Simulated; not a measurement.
# LiF: thermal expansion from first principles

Griceite (LiF) in the cubic space group Fm3̄m, with a = 4.000 Å. Computed with PBE+D3(BJ) phonons from the program in the quasi-harmonic approximation.

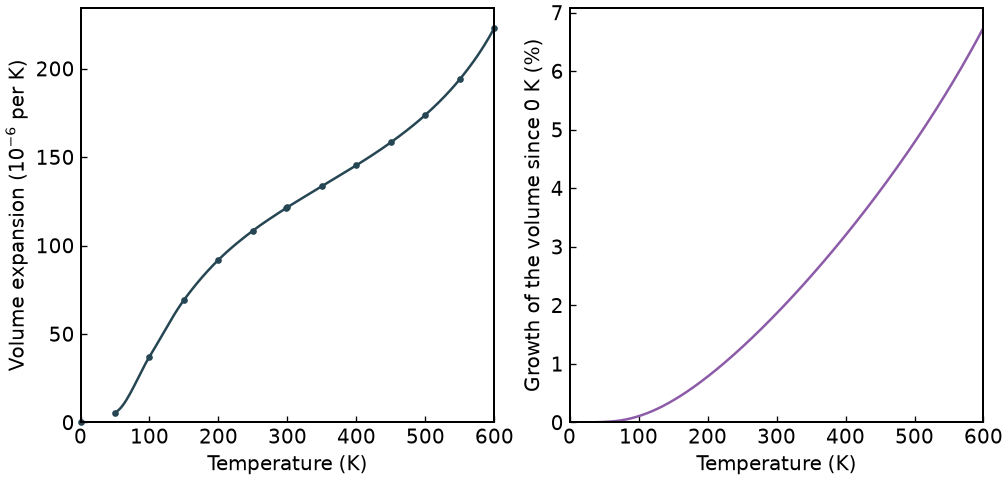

At 300 K the volume grows by 121.7 × 10⁻⁶ per kelvin, which is 40.6 × 10⁻⁶ for a length. From 0 to 600 K the volume grows by 6.74 % in all. The quasi-harmonic approximation behind this lets the phonons depend on the volume and on nothing else, which fails near melting.

Cost of the run (DFPT phonons and thermal expansion, PBE+D3(BJ), LiF, 2 atoms, k-mesh 12×12×12, cutoff 487.2 eV, q-mesh 4×4×4): 7 min of wall time on 4 threads of Intel Xeon Platinum 8375C at 2.90GHz (Ice Lake), shared host.
